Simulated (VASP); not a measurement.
# Lattice of CaCo2As2 across functionals and dispersion corrections, part 2 of 7

Aim: relax CaCo2As2 at several levels and hold each cell against experiment. The start is a computed cell from the Materials Project.

VASP 6.6.1, plane waves and PAW; the level of theory is named at each step.

So far. Step 2 (Magnetic order: ferromagnetic): The run ends ferromagnetic with a largest moment of 0.58 μB, and the mesh shows no gap.

## 3. Magnetic order: antiferromagnetic within the cell

This step: LDA, spin-polarised from an antiferromagnetic start; plane waves and PAW (Ca_sv, Co, As) (VASP 6.6.1).

Next, a pattern with opposite moments.

The input, INCAR:

```
SYSTEM = CaCo2As2
PREC = Accurate
ENCUT = 400
EDIFF = 1E-06
NELM = 100
ISMEAR = -1
SIGMA = 0.05
LREAL = .FALSE.
ALGO = Normal
GGA = CA
NBANDS = 27
ISPIN = 2
MAGMOM = 0 2 -2 0 0
LASPH = .TRUE.
LMAXMIX = 4
LORBIT = 11
LWAVE = .FALSE.
LCHARG = .FALSE.
KPAR = 8
ISIF = 2
```

The input, POSCAR:

```
CaCo2As2
1.0
   -2.0043614094      2.0043614094      5.0470084001
    2.0043614094     -2.0043614094      5.0470084001
    2.0043614094      2.0043614094     -5.0470084001
Ca Co As
1 2 2
Direct
    0.0000000000      0.0000000000      0.0000000000
    0.7500000000      0.2500000000      0.5000000000
    0.2500000000      0.7500000000      0.5000000000
    0.3634838400      0.3634838400      0.0000000000
    0.6365161600      0.6365161600      0.0000000000
```

The input, KPOINTS:

```
Automatic mesh
0
Gamma
8 8 8
0 0 0
```

PAW data sets: Ca_sv, Co and As (PBE family, release 64).

Run with:

```sh
> mpirun -np 8 vasp_std
```

Log:

```text
[banner, memory and clock lines left out]
running    8 mpi-ranks, on    1 nodes
 distrk:  each k-point on    1 cores,    8 groups
 distr:  one band on    1 cores,    1 groups

 POSCAR found type information on POSCAR CaCoAs
 POSCAR found :  3 types and       5 ions
 [... a notice as in an earlier step ...]

 [... a notice as in an earlier step ...]

 LDA part: xc-table for (Slater(with rela. corr.)+CA(PZ))
 , standard interpolation
 POSCAR, INCAR and KPOINTS ok, starting setup
 FFT: planning ... GRIDC
 FFT: planning ... GRID_SOFT
 FFT: planning ... GRID
 WAVECAR not read
 entering main loop
       N       E                     dE             d eps       ncg     rms          rms(c)
DAV:   1     0.251641527850E+03    0.25164E+03   -0.14514E+04  6372   0.122E+03
DAV:   2    -0.183306911080E+02   -0.26997E+03   -0.26124E+03  6411   0.320E+02
DAV:   3    -0.345074883691E+02   -0.16177E+02   -0.15695E+02  7756   0.887E+01
DAV:   4    -0.353920338284E+02   -0.88455E+00   -0.87548E+00 11430   0.178E+01
DAV:   5    -0.354114503265E+02   -0.19416E-01   -0.19380E-01  8662   0.219E+00    0.194E+01
DAV:   6    -0.470409639939E+02   -0.11630E+02   -0.11735E+02  8616   0.122E+02    0.332E+01
DAV:   7    -0.326648619873E+02    0.14376E+02   -0.36344E+01  7955   0.909E+01    0.545E+00
DAV:   8    -0.328874839078E+02   -0.22262E+00   -0.68817E+00 10092   0.172E+01    0.331E+00
DAV:   9    -0.328258906542E+02    0.61593E-01   -0.66096E-01 10494   0.872E+00    0.889E-01
DAV:  10    -0.328273065432E+02   -0.14159E-02   -0.34568E-02  8092   0.138E+00    0.405E-01
DAV:  11    -0.328268862778E+02    0.42027E-03   -0.34160E-03 11449   0.490E-01    0.170E-01
DAV:  12    -0.328268782543E+02    0.80235E-05   -0.17243E-03  9663   0.507E-01    0.785E-02
DAV:  13    -0.328268883428E+02   -0.10088E-04   -0.19885E-04  9503   0.113E-01    0.302E-02
DAV:  14    -0.328268837235E+02    0.46193E-05   -0.12234E-05  9516   0.339E-02    0.167E-02
DAV:  15    -0.328268832579E+02    0.46566E-06   -0.36459E-06  6519   0.222E-02
   1 F= -.32826883E+02 E0= -.32801347E+02  d E =-.510729E-01  mag=    -0.0000
```

The job ended after 77 s (8 MPI ranks of Intel Xeon Platinum 8375C at 2.90GHz (Ice Lake), shared host; peak memory 2.6 GiB).

OUTCAR, selected parts (step 3):

```text
The static configuration has the point symmetry D_4h.

 Found     59 irreducible k-points:

   k-points           NKPTS =     59   k-points in BZ     NKDIM =     59   number of bands    NBANDS=     27

   NELECT =      38.0000    total number of electrons

 E-fermi :   6.9688

 spin component 1
 k-point     1 :       0.0000    0.0000    0.0000
  band No.  band energies     occupation
    ...
     15       5.8015      1.00000
     16       6.0242      1.00000
     17       6.1326      1.00000
     18       6.1326      1.00000
     19       6.6583      0.99800
     20       7.5739      0.00001
     21       8.4846      0.00000
     22       8.4846      0.00000
     23       9.6114      0.00000
     24      10.6264      0.00000
    ...

 k-point     2 :       0.1250    0.0000   -0.0000
  band No.  band energies     occupation
    ...
     15       5.8106      1.00000
     16       5.9408      1.00000
     17       6.0127      1.00000
     18       6.0592      1.00000
     19       6.8172      0.95401
     20       7.2488      0.00369
     21       8.3016      0.00000
     22       8.6895      0.00000
     23      10.1664      0.00000
     24      10.5460      0.00000
    ...

 k-point     3 :       0.2500    0.0000   -0.0000
  band No.  band energies     occupation
    ...
     14       5.5284      1.00000
     15       5.7090      1.00000
     16       5.7657      1.00000
     17       5.7770      1.00000
     18       6.0102      1.00000
     19       7.0151      0.28370
     20       7.1253      0.04190
     21       8.0714      0.00000
     22       9.1962      0.00000
     23       9.9709      0.00000
    ...

 k-point     4 :       0.3750    0.0000   -0.0000
  band No.  band energies     occupation
    ...
     14       5.3554      1.00000
     15       5.4225      1.00000
     16       5.4547      1.00000
     17       5.6963      1.00000
     18       6.0198      1.00000
     19       7.2600      0.00295
     20       7.2647      0.00268
     21       8.2610      0.00000
     22       9.1583      0.00000
     23       9.9237      0.00000
    ...

  Total       -3.6345417     -3.6345417     -2.2886146      0.0000000      0.0000000      0.0000000
  in kB      -71.7982980    -71.7982980    -45.2102766      0.0000000      0.0000000      0.0000000
  external PRESSURE =     -62.9356242 kB  Pullay stress =       0.0000000 kB

 POSITION                                       TOTAL-FORCE (eV/Angst)
 -----------------------------------------------------------------------------------
      0.00000      0.00000      0.00000         0.000000      0.000000      0.000000
     -0.00000      2.00436      2.52350         0.000000      0.000000     -0.000000
      2.00436     -0.00000      2.52350         0.000000      0.000000      0.000000
      0.00000      0.00000      3.66901        -0.000000     -0.000000     -0.115216
      0.00000      0.00000      6.42500        -0.000000     -0.000000      0.115216
 -----------------------------------------------------------------------------------
    total drift:                                0.000000     -0.000000     -0.000000

  FREE ENERGIE OF THE ION-ELECTRON SYSTEM (eV)
  ---------------------------------------------------
  free  energy   TOTEN  =       -32.8268832579 eV

  energy  without entropy=      -32.7758103819  energy(sigma->0) =      -32.80134682

 total charge
# of ion       s       p       d       tot
------------------------------------------
    1        2.031   5.841   0.294   8.166
    2        0.412   0.485   7.529   8.426
    3        0.412   0.485   7.529   8.426
    4        1.215   1.551   0.098   2.864
    5        1.215   1.551   0.098   2.864
--------------------------------------------------
tot          5.286   9.911  15.549  30.746

 magnetization (x)
# of ion       s       p       d       tot
------------------------------------------
    1        0.000   0.000   0.000   0.000
    2        0.000   0.000   0.001   0.001
    3       -0.000  -0.000  -0.001  -0.001
    4        0.000   0.000   0.000   0.000
    5        0.000   0.000   0.000   0.000
--------------------------------------------------
tot          0.000   0.000   0.000   0.000

[... 7 parts as in an earlier step ...]

[... 4 further parts left out ...]
```

At this level the cell is under a tension of 6.3 GPa, so at these settings it is away from equilibrium.

This step gave:

```
SCF cycles              : 15
bands                   : 27
free energy (TOTEN)     : -32.83 eV
energy at zero smearing : -32.80 eV
Fermi energy            : 6.969 eV
pressure                : -6.294 GPa
```

Spin moment in the PAW sphere by atom:

```
atom  spin moment in the PAW sphere (μB)
 Ca1                              0.0000
 Co2                              0.0010
 Co3                             -0.0010
 As4                              0.0000
 As5                              0.0000
```

Force by atom:

```
atom  x (eV/Å)  y (eV/Å)  z (eV/Å)   size
 Ca1     0.000     0.000     0.000  0.000
 Co2     0.000     0.000     0.000  0.000
 Co3     0.000     0.000     0.000  0.000
 As4     0.000     0.000    -0.115  0.115
 As5     0.000     0.000     0.115  0.115
```

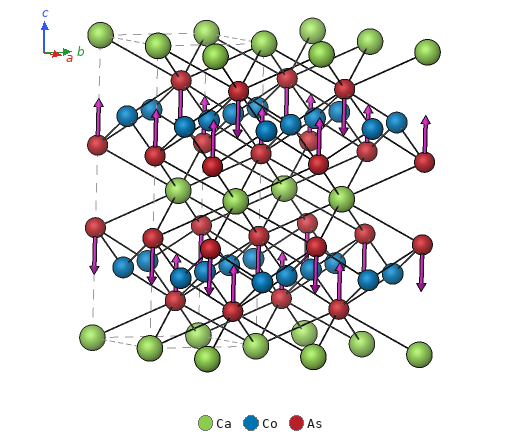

Force as arrows, the longest 0.115 eV/Å. 2×2×1 conventional cells are drawn. Some periodic images of atoms are drawn too.

The energy lies +9.8 meV an atom from the first pattern. The moments fall under 0.1 μB, and the mesh shows no gap.

## 4. Magnetic order: antiferromagnetic, q = (0, 0, 1/2)

System of this step: CaCo2As2. The structure is tetragonal, space group I4/mmm (No. 139). The conventional cell has a = 4.009 Å, b = 4.009 Å, c = 10.094 Å, α = 90.00°, β = 90.00°, γ = 90.00°. Ca has 10 As at 3.15 to 3.67 Å and 8 Co at 3.22 Å nearest. Nearest to Co lie 4 As at 2.31 Å and 4 Co at 2.83 Å and 4 Ca at 3.22 Å. Nearest to As lie 4 Co at 2.31 Å and 5 As at 2.76 to 3.64 Å and 5 Ca at 3.15 to 3.67 Å. Farther neighbours are not listed.

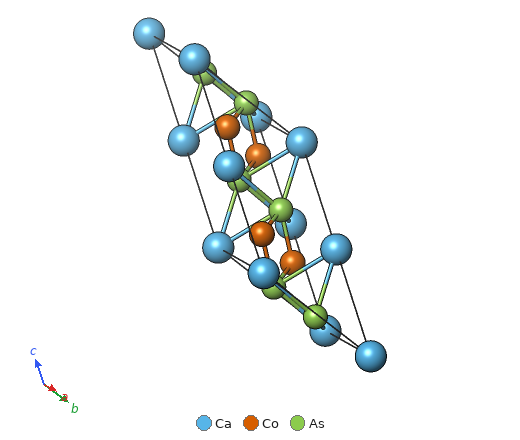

The cell of this step (calcium blue, cobalt orange, arsenic green). Bonds to atoms that aren't drawn are left out. Some periodic images of atoms are drawn too.

Next, a pattern with opposite moments, which needs a doubled cell; q is given in the reciprocal vectors of the primitive cell.

INCAR, as its differences from that of step 3:

```diff
@@ -10,5 +10,5 @@
 GGA = CA
-NBANDS = 27
+NBANDS = 53
 ISPIN = 2
-MAGMOM = 0 2 -2 0 0
+MAGMOM = 0 0 2 -2 2 -2 0 0 0 0
 LASPH = .TRUE.
```

The input, POSCAR:

```
CaCo2As2
1.0
   -2.0043614094      2.0043614094      5.0470084001
    2.0043614094     -2.0043614094      5.0470084001
    4.0087228188      4.0087228188    -10.0940168002
Ca Co As
2 4 4
Direct
    0.0000000000      0.0000000000      0.0000000000
    0.0000000000      0.0000000000      0.5000000000
    0.7500000000      0.2500000000      0.2500000000
    0.7500000000      0.2500000000      0.7500000000
    0.2500000000      0.7500000000      0.2500000000
    0.2500000000      0.7500000000      0.7500000000
    0.3634838400      0.3634838400      0.0000000000
    0.3634838400      0.3634838400      0.5000000000
    0.6365161600      0.6365161600      0.0000000000
    0.6365161600      0.6365161600      0.5000000000
```

The input, KPOINTS:

```
Automatic mesh
0
Gamma
6 6 6
0 0 0
```

Run with:

```sh
> mpirun -np 8 vasp_std
```

Log:

```text
[banner, memory and clock lines left out]
running    8 mpi-ranks, on    1 nodes
 distrk:  each k-point on    1 cores,    8 groups
 distr:  one band on    1 cores,    1 groups

 POSCAR found type information on POSCAR CaCoAs
 POSCAR found :  3 types and      10 ions
 [... a notice as in an earlier step ...]

 [... a notice as in an earlier step ...]

 LDA part: xc-table for (Slater(with rela. corr.)+CA(PZ))
 , standard interpolation
 POSCAR, INCAR and KPOINTS ok, starting setup
 FFT: planning ... GRIDC
 FFT: planning ... GRID_SOFT
 FFT: planning ... GRID
 WAVECAR not read
 entering main loop
       N       E                     dE             d eps       ncg     rms          rms(c)
DAV:   1     0.592035187639E+03    0.59204E+03   -0.27654E+04 11024   0.125E+03
DAV:   2    -0.150092471353E+02   -0.60704E+03   -0.58299E+03 11089   0.353E+02
DAV:   3    -0.672526287210E+02   -0.52243E+02   -0.49489E+02 14270   0.115E+02
DAV:   4    -0.707584143187E+02   -0.35058E+01   -0.34542E+01 18720   0.247E+01
DAV:   5    -0.709255734738E+02   -0.16716E+00   -0.16679E+00 18062   0.443E+00    0.265E+01
DAV:   6    -0.902884395773E+02   -0.19363E+02   -0.17689E+02 15021   0.119E+02    0.448E+01
DAV:   7    -0.650432464861E+02    0.25245E+02   -0.66970E+01 13645   0.901E+01    0.688E+00
DAV:   8    -0.658406135382E+02   -0.79737E+00   -0.15032E+01 16152   0.166E+01    0.494E+00
DAV:   9    -0.656554195036E+02    0.18519E+00   -0.12248E+00 18496   0.843E+00    0.116E+00
DAV:  10    -0.656563456214E+02   -0.92612E-03   -0.86862E-02 15456   0.146E+00    0.654E-01
DAV:  11    -0.656552440370E+02    0.11016E-02   -0.81970E-03 18584   0.508E-01    0.255E-01
DAV:  12    -0.656551177613E+02    0.12628E-03   -0.19317E-03 17176   0.407E-01    0.142E-01
DAV:  13    -0.656551407292E+02   -0.22968E-04   -0.51576E-04 18024   0.153E-01    0.541E-02
DAV:  14    -0.656551411762E+02   -0.44698E-06   -0.90640E-05 16136   0.662E-02    0.334E-02
DAV:  15    -0.656551452168E+02   -0.40405E-05   -0.26256E-05 17856   0.424E-02    0.128E-02
DAV:  16    -0.656551467624E+02   -0.15456E-05   -0.81005E-06 13968   0.207E-02    0.108E-02
DAV:  17    -0.656551476592E+02   -0.89678E-06   -0.33022E-06  7968   0.161E-02
   1 F= -.65655148E+02 E0= -.65608635E+02  d E =-.930246E-01  mag=     0.0000
```

Wall time 5.2 min (8 MPI ranks); peak memory 5 GiB; 41 min of CPU time.

Parts of OUTCAR (step 4):

```text
  LATTYP: Found a base centered orthorhombic cell.
 ALAT       =     5.6691901781
 B/A-ratio  =     1.7805041784
 C/A-ratio  =     1.0000000000

 Subroutine GETGRP returns: Found  8 space group operations
 (whereof  8 operations were pure point group operations)

The static configuration has the point symmetry D_2h.

 Found     52 irreducible k-points:

   k-points           NKPTS =     52   k-points in BZ     NKDIM =     52   number of bands    NBANDS=     53

   dimension x,y,z NGX =    40 NGY =   40 NGZ =   80
   dimension x,y,z NGXF=    80 NGYF=   80 NGZF=  160

   ENCUT  =  400.0 eV  29.40 Ry    5.42 a.u.   9.44  9.44 18.88*2*pi/ulx,y,z

   NELECT =      76.0000    total number of electrons

 E-fermi :   6.9808

 spin component 1
 k-point     1 :       0.0000    0.0000    0.0000
  band No.  band energies     occupation
    ...
     35       6.0338      1.00000
     36       6.1320      1.00000
     37       6.1590      1.00000
     38       6.5397      0.99985
     39       6.8391      0.94442
     40       7.0093      0.36106
     41       7.3689      0.00043
     42       7.5762      0.00001
     43       8.4773      0.00000
     44       8.4881      0.00000
    ...

 k-point     2 :       0.1667    0.0000   -0.0000
  band No.  band energies     occupation
    ...
     35       6.0232      1.00000
     36       6.0760      1.00000
     37       6.2118      1.00000
     38       6.7743      0.98416
     39       6.9420      0.68452
     40       7.0835      0.11371
     41       7.1306      0.04755
     42       7.9038      0.00000
     43       8.2038      0.00000
     44       8.8320      0.00000
    ...

 k-point     3 :       0.3333    0.0000   -0.0000
  band No.  band energies     occupation
    ...
     33       5.5621      1.00000
     34       5.7282      1.00000
     35       6.0154      1.00000
     36       6.0763      1.00000
     37       6.7650      0.98682
     38       7.1211      0.05696
     39       7.2067      0.01079
     40       7.4097      0.00019
     41       7.5702      0.00001
     42       8.1410      0.00000
    ...

 k-point     4 :       0.5000    0.0000   -0.0000
  band No.  band energies     occupation
    ...
     32       5.2713      1.00000
     33       5.6705      1.00000
     34       5.6705      1.00000
     35       6.0129      1.00000
     36       6.0129      1.00000
     37       7.2369      0.00592
     38       7.2369      0.00592
     39       7.9193      0.00000
     40       7.9193      0.00000
     41       8.1630      0.00000
    ...

  Total       -7.0928414     -7.0928414     -4.5306712      0.2663120     -0.0000000      0.0000000
  in kB      -70.0575189    -70.0575189    -44.7504134      2.6304208     -0.0000000      0.0000000
  external PRESSURE =     -61.6218171 kB  Pullay stress =       0.0000000 kB

  energy-cutoff  :      400.00
  volume of cell :      162.21
      direct lattice vectors                 reciprocal lattice vectors
    -2.004361409  2.004361409  5.047008400     0.000000000  0.249456010  0.099068589
     2.004361409 -2.004361409  5.047008400     0.249456010  0.000000000  0.099068589
     4.008722819  4.008722819-10.094016800     0.124728005  0.124728005  0.000000000

 POSITION                                       TOTAL-FORCE (eV/Angst)
 -----------------------------------------------------------------------------------
      0.00000      0.00000      0.00000         0.000000      0.000000      0.000000
      2.00436      2.00436     -5.04701         0.000000      0.000000      0.000000
     -0.00000      2.00436      2.52350         0.000000      0.000000      0.000000
      2.00436      4.00872     -2.52350         0.000000      0.000000      0.000000
      2.00436     -0.00000      2.52350         0.000000      0.000000      0.000000
      4.00872      2.00436     -2.52350         0.000000      0.000000      0.000000
      0.00000      0.00000      3.66901        -0.000000     -0.000000     -0.103237
      2.00436      2.00436     -1.37800        -0.000000     -0.000000     -0.103237
      0.00000      0.00000      6.42500        -0.000000     -0.000000      0.103237
      2.00436      2.00436      1.37800         0.000000      0.000000      0.103237
 -----------------------------------------------------------------------------------
    total drift:                                0.000000     -0.000000     -0.000000

  FREE ENERGIE OF THE ION-ELECTRON SYSTEM (eV)
  ---------------------------------------------------
  free  energy   TOTEN  =       -65.6551476592 eV

  energy  without entropy=      -65.5621230600  energy(sigma->0) =      -65.60863536

 total charge
# of ion       s       p       d       tot
------------------------------------------
    1        2.031   5.841   0.295   8.167
    2        2.031   5.841   0.295   8.167
    3        0.413   0.486   7.525   8.424
    4        0.413   0.486   7.525   8.424
    5        0.413   0.486   7.525   8.424
    6        0.413   0.486   7.525   8.424
    7        1.216   1.552   0.098   2.865
    8        1.216   1.552   0.098   2.865
    9        1.216   1.552   0.098   2.865
   10        1.216   1.552   0.098   2.865
--------------------------------------------------
tot         10.575  19.832  31.083  61.489

 magnetization (x)
# of ion       s       p       d       tot
------------------------------------------
    1        0.000   0.000   0.000   0.000
    2        0.000   0.000   0.000   0.000
    3        0.001   0.001   0.301   0.303
    4       -0.001  -0.001  -0.301  -0.303
    5        0.001   0.001   0.301   0.303
    6       -0.001  -0.001  -0.301  -0.303
    7        0.000   0.000   0.000   0.000
    8        0.000   0.000   0.000   0.000
    9        0.000   0.000   0.000   0.000
   10        0.000   0.000   0.000   0.000
--------------------------------------------------
tot          0.000   0.000  -0.000  -0.000

[... 6 further parts left out ...]
```

At this level the cell is under a tension of 6.2 GPa, so at these settings it is away from equilibrium.

This step gave:

```
SCF cycles              : 17
electrons               : 76
bands                   : 53
irreducible k-points    : 52
symmetry operations     : 8
free energy (TOTEN)     : -65.6551 eV
energy at zero smearing : -65.6086 eV
Fermi energy            : 6.981 eV
pressure                : -6.162 GPa
```

Spin moment in the PAW sphere by atom:

```
atom  spin moment in the PAW sphere (μB)
 Ca1                               0.000
 Ca2                               0.000
 Co3                               0.303
 Co4                              -0.303
 Co5                               0.303
 Co6                              -0.303
 As7                               0.000
 As8                               0.000
 As9                               0.000
As10                               0.000
```

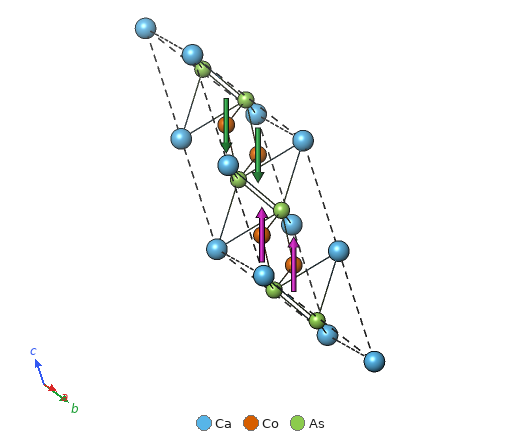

Spin moment in the PAW sphere as arrows, the longest 0.303 μB. Up and down stand for the sign. Arrows give size and sign along the axis of quantisation, drawn up and down the page. The two directions have two colours. Bonds to atoms that aren't drawn are left out. Some periodic images of atoms are drawn too.

Force by atom:

```
atom  x (eV/Å)  y (eV/Å)  z (eV/Å)   size
 Ca1     0.000     0.000     0.000  0.000
 Ca2     0.000     0.000     0.000  0.000
 Co3     0.000     0.000     0.000  0.000
 Co4     0.000     0.000     0.000  0.000
 Co5     0.000     0.000     0.000  0.000
 Co6     0.000     0.000     0.000  0.000
 As7     0.000     0.000    -0.103  0.103
 As8     0.000     0.000    -0.103  0.103
 As9     0.000     0.000     0.103  0.103
As10     0.000     0.000     0.103  0.103
```

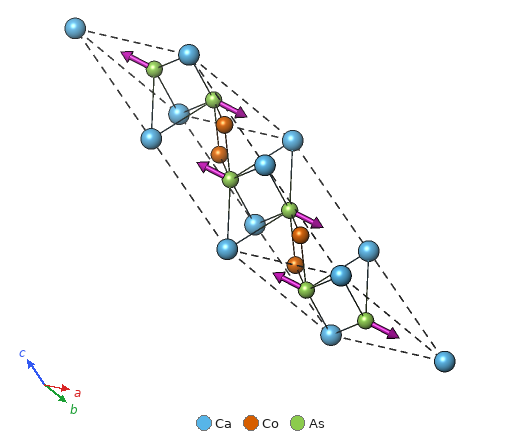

Force as arrows, the longest 0.103 eV/Å. Bonds to atoms that aren't drawn are left out. Some periodic images of atoms are drawn too.

The energy lies +9.2 meV an atom from the first pattern. The run ends antiferromagnetic with a largest moment of 0.30 μB, and the mesh shows no gap.

(Part 2 of 7 ends here.)

[Lines on the potential files, build, host, timing and source positions are cut from VASP's logs without a mark.]

[Logs are printed without paths, hosts, clocks, repeated set-up lines and the standing remarks that a program may print on its own settings, such as how far it seeks lower states.]

[Hosts, paths, dates, database ids (printed as entryN), source tags and the programs' standing remarks are cut or masked in the printed files.]

[A measured line is paired with the nearest computed mode of its activity, which favours agreement.]

[In band tables of VASP the shares of atoms and orbitals are scaled to a sum of 1 inside the atoms' spheres.]
